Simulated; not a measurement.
# La₂O₃: Seebeck coefficient of holes and electrons

La₂O₃, trigonal, space group P3̄m1 (No. 164); a = 3.906 Å and c = 6.040 Å. The bands were computed in the unnamed code with r²SCAN on 12 × 12 × 8 k-points. The curves assume rigid bands and one relaxation time τ for all carriers. The cell was relaxed with PBEsol.

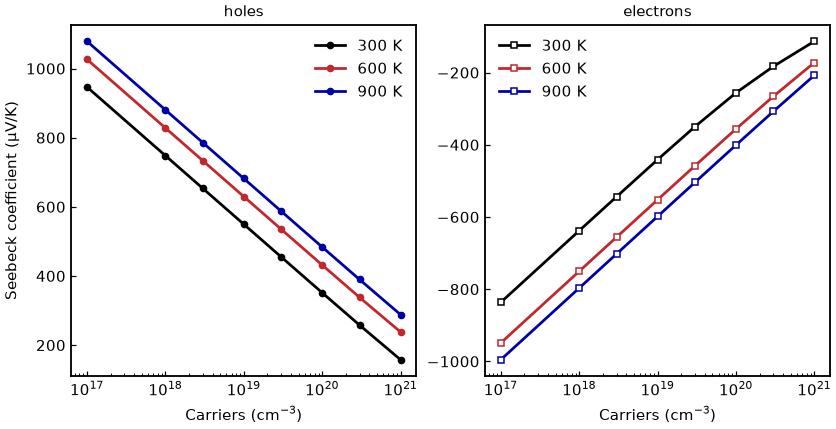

**Which carriers give the larger |S| at 300 K and 10²⁰ cm⁻³?** Holes: 352 µV/K against 256 µV/K.

**What is S of electrons at 10¹⁹ cm⁻³ and 300 K?** About −441 µV/K.

**What does heating to 900 K do to it?** |S| rises to 599 µV/K.

**Why does |S| fall with doping?** More carriers bring the Fermi level closer to the band of the electrons or into it, so that each carries less energy relative to the Fermi level.

A crystal with so wide a gap can hardly be doped like this; the curves show what its bands alone would give.

Measured cost of this study's runs, whether or not they are used above (unnamed code, r2SCAN, La2O3, 5 atoms, k-mesh 6×6×4, cutoff 600 eV), all on 4 threads of Arm Neoverse V2, shared host:

| run | dense mesh | runs | wall time |
| --- | --- | --- | --- |
| SCF | – | 1 | 4.3 s |
| SCF, dense-mesh levels and bands, from a saved state | 12×12×8 | 1 | 12 s |
| SCF and states at listed k-points, from a saved state | – | 2 | 3.5 to 17 s each |

Each time is that of one step. Some steps read the files of earlier runs, which need not all be listed here.
